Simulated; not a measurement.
Run report: CH$_{5}$FS$_{2}$Si, molecular dynamics (part 1 of 2)

The run: molecular dynamics of CH$_{5}$FS$_{2}$Si. Method and program: RKS BLYP-d3bj/def2-SVP.

The geometry comes from this level: PBE0-D4/def2-TZVP. Figures and captions count atoms from 1; the log counts them from 0 in places.

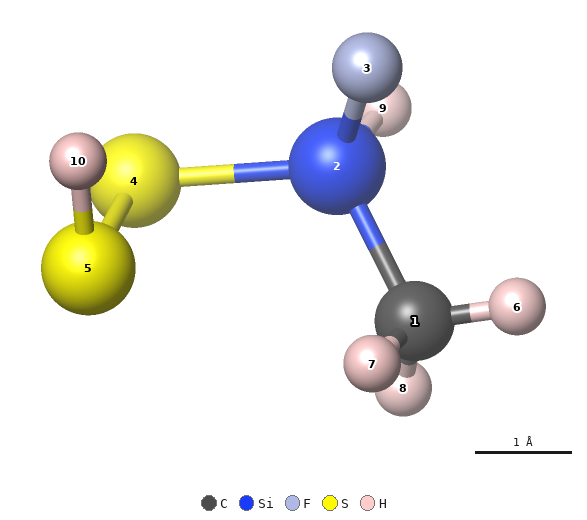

Fig. 1: The input geometry (ball-and-stick view, seen at a tilt; atoms are numbered from 1 in the order of the input).

Summary

| quantity | value |
| --- | --- |
| outcome | finished |
| mean temperature over the second half | 195 K |
| trajectory | 50 steps, 50 fs |
| ensemble | nve |
| temperature in the input | 300 K |
| time step | 1 fs |
| potential energy (last step) | −33373.1611 eV |
| mean-field energy (last step) | −33372.5459 eV |
| dispersion energy (last step) | −0.6152 eV |
| SCF solution under orbital rotations (last step) | stable |
| largest force (length of the vector) (last step) | 2.636 eV/Å |
| dipole moment (last step) | 1.50 D |
| hardware | 4 threads of AMD EPYC, 23 GiB of memory available, shared host |
| wall time | 47 s (CPU time 2.8 min) |
| peak memory | 0.51 GiB |

So short a trajectory is not equilibrated.

Input file
```yaml
crystal:
  periodic: [false, false, false]
  atoms:
    - {symbol: C, position_ang: [-0.829045, -0.496278, 1.057387]}
    - {symbol: Si, position_ang: [0.534973, -0.742770, -0.163231]}
    - {symbol: F, position_ang: [1.886630, -0.157673, 0.464160]}
    - {symbol: S, position_ang: [0.171891, 0.195593, -2.046834]}
    - {symbol: S, position_ang: [-0.201612, 2.116865, -1.381611]}
    - {symbol: H, position_ang: [-0.559840, -0.947558, 2.015656]}
    - {symbol: H, position_ang: [-1.019683, 0.566911, 1.214080]}
    - {symbol: H, position_ang: [-1.746373, -0.966129, 0.695762]}
    - {symbol: H, position_ang: [0.772903, -2.166096, -0.508714]}
    - {symbol: H, position_ang: [1.073255, 2.545935, -1.343656]}
basis:
  gaussian: {orbitals: def2-SVP}
hamiltonian: {xc: {name: BLYP}, dispersion: d3bj}
md: {timestep: 1 fs, n_steps: 50, ensemble: nve, temperature: 300, initial_velocities: maxwell_boltzmann, seed: 926}
```

Run as:
```bash
dft run in.yaml --threads 4 --pin off --events-out ev --progress --plain --max-ram 10444MiB
```

Log
```
Functional definition: BLYP
  name "BLYP"
  cite "Becke, Phys. Rev. A 38, 3098 (1988) doi:10.1103/PhysRevA.38.3098"
  cite "Lee, Yang & Parr, Phys. Rev. B 37, 785 (1988) doi:10.1103/PhysRevB.37.785"
  parameter beta = 0.0042
  parameter a = 0.04918
  parameter b = 0.132
  parameter c = 0.2533
  parameter d = 0.349
  exchange = b88_x(beta = beta)
  correlation = lyp_c(a = a, b = b, c = c, d = d)
1202 factors; their error is unknown
mean field evaluation 1: about -33364.1419 eV, gradient 6.2e1 eV
mean field evaluation 2: about -33351.2504 eV, gradient 9.4e1 eV
mean field evaluation 4: about -33372.5894 eV, gradient 7.6e0 eV
mean field evaluation 8: about -33372.7187 eV, gradient 1.3e-1 eV
mean field evaluation 16: about -33372.6337 eV, gradient 3.8e-4 eV
mean field -33372.63370279 eV, -1226.4216677939 hartree, gradient 1.3e-5 eV, S^2 0.000000; 0 other end points of the search recorded, 0 dependent functions left out
the calculation of the forces begins
reference -33372.63402122 eV, -1226.4216794960 hartree; 33, 33 occupied and 74, 74 virtual orbitals, 1202 factors
md step     0: t =     0.00 fs  T =   300.0 K  F+E_penalty+E_count = -33373.25846072 eV  E_kin = 0.310224 eV  conserved = -33372.94823672 eV  (30 SCF iters)
these checks for a lower state are left out or cut short: starts, cluster_reference, orbital_swaps, neighbouring_geometries, increment
1202 factors; their error is unknown
mean field -33372.63824128 eV, -1226.4218345803 hartree, gradient 1.4e-5 eV, S^2 0.000000; 0 other end points of the search recorded, 0 dependent functions left out
the calculation of the forces begins
reference -33372.63856023 eV, -1226.4218463017 hartree; 33, 33 occupied and 74, 74 virtual orbitals, 1202 factors
md step     1: t =     1.00 fs  T =   305.2 K  F+E_penalty+E_count = -33373.26323851 eV  E_kin = 0.315594 eV  conserved = -33372.94764433 eV  (30 SCF iters, 3 dispersion substeps)
[... from here on the SCF iterations and repeated set-up lines of each step are left out, up to the last step ...]
md step     2: t =     2.00 fs  T =   286.2 K  F+E_penalty+E_count = -33373.24211215 eV  E_kin = 0.295977 eV  conserved = -33372.94613551 eV  (30 SCF iters, 3 dispersion substeps)
md step     3: t =     3.00 fs  T =   262.1 K  F+E_penalty+E_count = -33373.21655736 eV  E_kin = 0.271041 eV  conserved = -33372.94551599 eV  (30 SCF iters, 3 dispersion substeps)
md step     4: t =     4.00 fs  T =   243.3 K  F+E_penalty+E_count = -33373.19708711 eV  E_kin = 0.251616 eV  conserved = -33372.94547149 eV  (30 SCF iters, 3 dispersion substeps)
md step     5: t =     5.00 fs  T =   231.2 K  F+E_penalty+E_count = -33373.18473324 eV  E_kin = 0.239116 eV  conserved = -33372.94561714 eV  (29 SCF iters, 3 dispersion substeps)
md step     6: t =     6.00 fs  T =   223.3 K  F+E_penalty+E_count = -33373.17685141 eV  E_kin = 0.230879 eV  conserved = -33372.94597248 eV  (30 SCF iters, 3 dispersion substeps)
md step     7: t =     7.00 fs  T =   215.5 K  F+E_penalty+E_count = -33373.16881868 eV  E_kin = 0.222851 eV  conserved = -33372.94596755 eV  (31 SCF iters, 3 dispersion substeps)
md step     8: t =     8.00 fs  T =   209.4 K  F+E_penalty+E_count = -33373.16192113 eV  E_kin = 0.216529 eV  conserved = -33372.94539171 eV  (31 SCF iters, 3 dispersion substeps)
md step     9: t =     9.00 fs  T =   211.1 K  F+E_penalty+E_count = -33373.16402704 eV  E_kin = 0.218324 eV  conserved = -33372.94570309 eV  (31 SCF iters, 3 dispersion substeps)
md step    10: t =    10.00 fs  T =   216.1 K  F+E_penalty+E_count = -33373.17035595 eV  E_kin = 0.223454 eV  conserved = -33372.94690231 eV  (31 SCF iters, 3 dispersion substeps)
md step    11: t =    11.00 fs  T =   211.8 K  F+E_penalty+E_count = -33373.16545406 eV  E_kin = 0.218972 eV  conserved = -33372.94648252 eV  (30 SCF iters, 3 dispersion substeps)
md step    12: t =    12.00 fs  T =   203.8 K  F+E_penalty+E_count = -33373.15551464 eV  E_kin = 0.210723 eV  conserved = -33372.94479136 eV  (30 SCF iters, 3 dispersion substeps)
md step    13: t =    13.00 fs  T =   211.6 K  F+E_penalty+E_count = -33373.16350935 eV  E_kin = 0.218827 eV  conserved = -33372.94468227 eV  (30 SCF iters, 3 dispersion substeps)
md step    14: t =    14.00 fs  T =   236.8 K  F+E_penalty+E_count = -33373.19103751 eV  E_kin = 0.244844 eV  conserved = -33372.94619321 eV  (30 SCF iters, 3 dispersion substeps)
md step    15: t =    15.00 fs  T =   260.3 K  F+E_penalty+E_count = -33373.21632796 eV  E_kin = 0.269175 eV  conserved = -33372.94715324 eV  (30 SCF iters, 3 dispersion substeps)
md step    16: t =    16.00 fs  T =   267.8 K  F+E_penalty+E_count = -33373.22386552 eV  E_kin = 0.276937 eV  conserved = -33372.94692881 eV  (30 SCF iters, 3 dispersion substeps)
md step    17: t =    17.00 fs  T =   260.9 K  F+E_penalty+E_count = -33373.21591474 eV  E_kin = 0.269771 eV  conserved = -33372.94614346 eV  (30 SCF iters, 3 dispersion substeps)
md step    18: t =    18.00 fs  T =   251.4 K  F+E_penalty+E_count = -33373.20511519 eV  E_kin = 0.259995 eV  conserved = -33372.94511997 eV  (30 SCF iters, 3 dispersion substeps)
md step    19: t =    19.00 fs  T =   254.5 K  F+E_penalty+E_count = -33373.20778382 eV  E_kin = 0.263220 eV  conserved = -33372.94456389 eV  (31 SCF iters, 3 dispersion substeps)
md step    20: t =    20.00 fs  T =   276.0 K  F+E_penalty+E_count = -33373.23126282 eV  E_kin = 0.285453 eV  conserved = -33372.94581017 eV  (31 SCF iters, 3 dispersion substeps)
md step    21: t =    21.00 fs  T =   298.7 K  F+E_penalty+E_count = -33373.25671881 eV  E_kin = 0.308838 eV  conserved = -33372.94788073 eV  (31 SCF iters, 3 dispersion substeps)
md step    22: t =    22.00 fs  T =   297.2 K  F+E_penalty+E_count = -33373.25512362 eV  E_kin = 0.307358 eV  conserved = -33372.94776591 eV  (31 SCF iters, 3 dispersion substeps)
md step    23: t =    23.00 fs  T =   273.5 K  F+E_penalty+E_count = -33373.22836097 eV  E_kin = 0.282791 eV  conserved = -33372.94556950 eV  (31 SCF iters, 3 dispersion substeps)
md step    24: t =    24.00 fs  T =   254.0 K  F+E_penalty+E_count = -33373.20724664 eV  E_kin = 0.262644 eV  conserved = -33372.94460249 eV  (31 SCF iters, 3 dispersion substeps)
md step    25: t =    25.00 fs  T =   251.6 K  F+E_penalty+E_count = -33373.20602154 eV  E_kin = 0.260171 eV  conserved = -33372.94585030 eV  (31 SCF iters, 3 dispersion substeps)
md step    26: t =    26.00 fs  T =   251.4 K  F+E_penalty+E_count = -33373.20718848 eV  E_kin = 0.259992 eV  conserved = -33372.94719659 eV  (30 SCF iters, 3 dispersion substeps)
md step    27: t =    27.00 fs  T =   234.8 K  F+E_penalty+E_count = -33373.19004348 eV  E_kin = 0.242753 eV  conserved = -33372.94729085 eV  (30 SCF iters, 3 dispersion substeps)
md step    28: t =    28.00 fs  T =   199.2 K  F+E_penalty+E_count = -33373.15226398 eV  E_kin = 0.205950 eV  conserved = -33372.94631434 eV  (30 SCF iters, 3 dispersion substeps)
md step    29: t =    29.00 fs  T =   158.9 K  F+E_penalty+E_count = -33373.10912972 eV  E_kin = 0.164287 eV  conserved = -33372.94484247 eV  (30 SCF iters, 3 dispersion substeps)
md step    30: t =    30.00 fs  T =   134.6 K  F+E_penalty+E_count = -33373.08330833 eV  E_kin = 0.139179 eV  conserved = -33372.94412884 eV  (31 SCF iters, 3 dispersion substeps)
md step    31: t =    31.00 fs  T =   134.5 K  F+E_penalty+E_count = -33373.08459022 eV  E_kin = 0.139092 eV  conserved = -33372.94549841 eV  (31 SCF iters, 3 dispersion substeps)
md step    32: t =    32.00 fs  T =   140.7 K  F+E_penalty+E_count = -33373.09290147 eV  E_kin = 0.145469 eV  conserved = -33372.94743218 eV  (30 SCF iters, 3 dispersion substeps)
md step    33: t =    33.00 fs  T =   130.1 K  F+E_penalty+E_count = -33373.08147149 eV  E_kin = 0.134523 eV  conserved = -33372.94694800 eV  (30 SCF iters, 3 dispersion substeps)
md step    34: t =    34.00 fs  T =   108.9 K  F+E_penalty+E_count = -33373.05748759 eV  E_kin = 0.112662 eV  conserved = -33372.94482598 eV  (30 SCF iters, 3 dispersion substeps)
md step    35: t =    35.00 fs  T =   102.8 K  F+E_penalty+E_count = -33373.05080039 eV  E_kin = 0.106326 eV  conserved = -33372.94447424 eV  (31 SCF iters, 3 dispersion substeps)
md step    36: t =    36.00 fs  T =   117.8 K  F+E_penalty+E_count = -33373.06763859 eV  E_kin = 0.121865 eV  conserved = -33372.94577385 eV  (31 SCF iters, 3 dispersion substeps)
md step    37: t =    37.00 fs  T =   138.9 K  F+E_penalty+E_count = -33373.08995975 eV  E_kin = 0.143596 eV  conserved = -33372.94636325 eV  (30 SCF iters, 3 dispersion substeps)
md step    38: t =    38.00 fs  T =   155.8 K  F+E_penalty+E_count = -33373.10718696 eV  E_kin = 0.161071 eV  conserved = -33372.94611603 eV  (31 SCF iters, 3 dispersion substeps)
md step    39: t =    39.00 fs  T =   170.1 K  F+E_penalty+E_count = -33373.12159532 eV  E_kin = 0.175852 eV  conserved = -33372.94574352 eV  (31 SCF iters, 3 dispersion substeps)
md step    40: t =    40.00 fs  T =   187.4 K  F+E_penalty+E_count = -33373.13912609 eV  E_kin = 0.193783 eV  conserved = -33372.94534296 eV  (30 SCF iters, 3 dispersion substeps)
md step    41: t =    41.00 fs  T =   212.6 K  F+E_penalty+E_count = -33373.16535616 eV  E_kin = 0.219801 eV  conserved = -33372.94555553 eV  (31 SCF iters, 3 dispersion substeps)
md step    42: t =    42.00 fs  T =   240.7 K  F+E_penalty+E_count = -33373.19582129 eV  E_kin = 0.248955 eV  conserved = -33372.94686676 eV  (31 SCF iters, 3 dispersion substeps)
md step    43: t =    43.00 fs  T =   255.2 K  F+E_penalty+E_count = -33373.21153170 eV  E_kin = 0.263871 eV  conserved = -33372.94766099 eV  (30 SCF iters, 3 dispersion substeps)
md step    44: t =    44.00 fs  T =   248.1 K  F+E_penalty+E_count = -33373.20270187 eV  E_kin = 0.256521 eV  conserved = -33372.94618106 eV  (31 SCF iters, 3 dispersion substeps)
md step    45: t =    45.00 fs  T =   239.2 K  F+E_penalty+E_count = -33373.19155650 eV  E_kin = 0.247348 eV  conserved = -33372.94420811 eV  (30 SCF iters, 3 dispersion substeps)
md step    46: t =    46.00 fs  T =   252.1 K  F+E_penalty+E_count = -33373.20573182 eV  E_kin = 0.260705 eV  conserved = -33372.94502714 eV  (30 SCF iters, 3 dispersion substeps)
md step    47: t =    47.00 fs  T =   276.6 K  F+E_penalty+E_count = -33373.23360901 eV  E_kin = 0.286019 eV  conserved = -33372.94759029 eV  (30 SCF iters, 3 dispersion substeps)
md step    48: t =    48.00 fs  T =   280.2 K  F+E_penalty+E_count = -33373.23821459 eV  E_kin = 0.289791 eV  conserved = -33372.94842361 eV  (30 SCF iters, 3 dispersion substeps)
md step    49: t =    49.00 fs  T =   250.8 K  F+E_penalty+E_count = -33373.20621969 eV  E_kin = 0.259385 eV  conserved = -33372.94683447 eV  (30 SCF iters, 3 dispersion substeps)
these checks for a lower state are left out or cut short: starts, cluster_reference, orbital_swaps, neighbouring_geometries, increment
1202 factors; their error is unknown
mean field -33372.54558610 eV, -1226.4184295654 hartree, gradient 2.3e-5 eV, S^2 0.000000; 0 other end points of the search recorded, 0 dependent functions left out
the calculation of the forces begins
reference -33372.54591105 eV, -1226.4184415069 hartree; 33, 33 occupied and 74, 74 virtual orbitals, 1202 factors
1202 factors; their error is unknown
mean field evaluation 416: about -33350.0510 eV, gradient 9.8e1 eV
mean field -33372.54558610 eV, -1226.4184295654 hartree, gradient 2.2e-5 eV, S^2 0.000000; 1 other end points of the search recorded, 0 dependent functions left out
the calculation of the forces begins
reference -33372.54591105 eV, -1226.4184415069 hartree; 33, 33 occupied and 74, 74 virtual orbitals, 1202 factors
md step    50: t =    50.00 fs  T =   209.2 K  F+E_penalty+E_count = -33373.16080784 eV  E_kin = 0.216302 eV  conserved = -33372.94450622 eV  (30 SCF iters, 3 dispersion substeps)
```

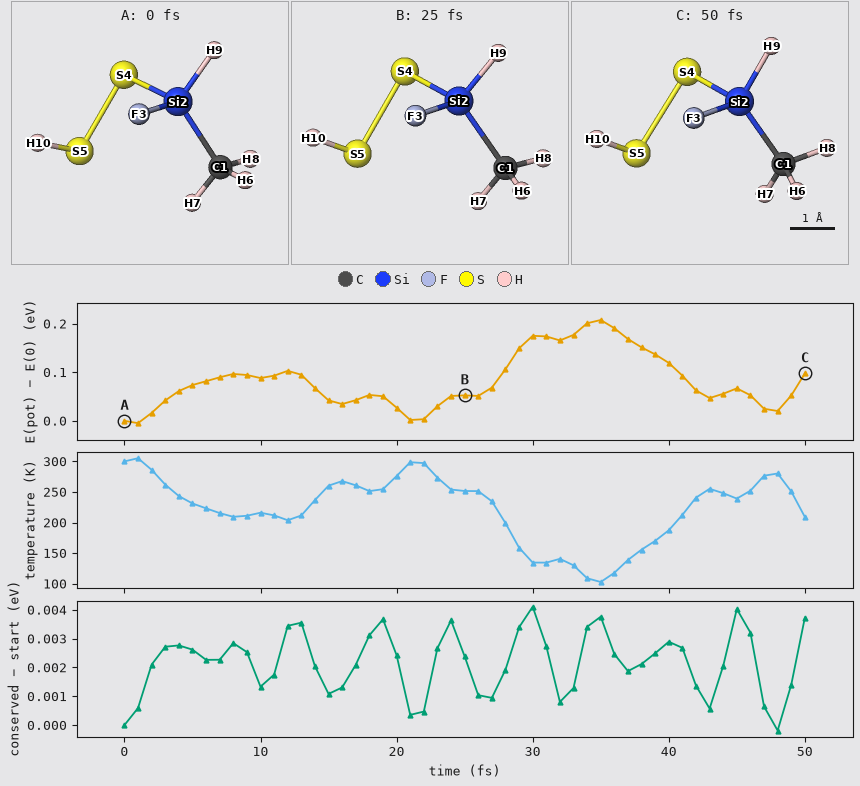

Fig. 2: Frames of the molecular dynamics (ball-and-stick, seen at a tilt) above the curves, on which the letters mark them. The trajectory kept here has 51 frames over 50 fs. The temperature starts at 300 K, ranges from 103 to 305 K and averages 195 K over the second half. The potential energy ends 0.098 eV above its first value. The conserved quantity stays within 0.0043 eV. After an unweighted best fit of the last frame on the first, the root-mean-square displacement is 0.27 Å, and H8 has moved furthest (0.47 Å).

```
Total energy: -33373.16113279 eV, -1226.4410504889 hartree
Atom 0 at    -0.861398    -0.579836     1.019251 Å, force    -1.383892    -1.540915     1.629974 eV/Å
Atom 1 at     0.516748    -0.769305    -0.149145 Å, force     1.882308     0.233980    -0.835489 eV/Å
Atom 2 at     1.888689    -0.003689     0.459660 Å, force    -0.847330    -0.588310    -0.303355 eV/Å
Atom 3 at     0.105593     0.109703    -2.102964 Å, force    -0.048941     0.677092     0.406965 eV/Å
Atom 4 at    -0.107693     2.182515    -1.317893 Å, force    -1.047792    -0.776301    -0.290409 eV/Å
Atom 5 at    -0.559295    -0.631770     2.111599 Å, force     0.056659     0.076621    -0.730297 eV/Å
Atom 6 at    -1.455521     0.331490     0.900903 Å, force    -0.087444     0.376717    -0.217017 eV/Å
Atom 7 at    -1.570250    -1.482988     0.890538 Å, force     0.642155     0.976275    -0.016072 eV/Å
Atom 8 at     0.897721    -2.195226    -0.550068 Å, force    -0.169514     0.415540     0.373191 eV/Å
Atom 9 at     1.183581     2.488036    -1.374414 Å, force     1.003790     0.149302    -0.017490 eV/Å
Dipole moment:    -0.188683    -0.097600     0.228779 e Å
```

Trajectory as extended XYZ (Å, eV, eV/Å), 20 of the 51 frames kept, from step=0 to step=50
```
10
Properties=species:S:1:pos:R:3:forces:R:3 step=0 time_fs=0.0 energy=-33373.25846 temperature=300.0
C    -0.8290   -0.4963    1.0574    0.0443  -0.0236  -0.0565
Si    0.5350   -0.7428   -0.1632   -0.8046  -0.7232  -0.3495
F     1.8866   -0.1577    0.4642    1.3452   0.5930   0.6389
S     0.1719    0.1956   -2.0468    0.0656  -0.8513  -0.9076
S    -0.2016    2.1169   -1.3816   -0.7672   0.9710   0.3155
H    -0.5598   -0.9476    2.0157    0.1157  -0.2183   0.4823
H    -1.0197    0.5669    1.2141   -0.0941   0.5177   0.0685
H    -1.7464   -0.9661    0.6958   -0.4645  -0.2217  -0.1632
H     0.7729   -2.1661   -0.5087    0.0088  -0.2561  -0.0645
H     1.0733    2.5459   -1.3437    0.5507   0.2126   0.0361
```
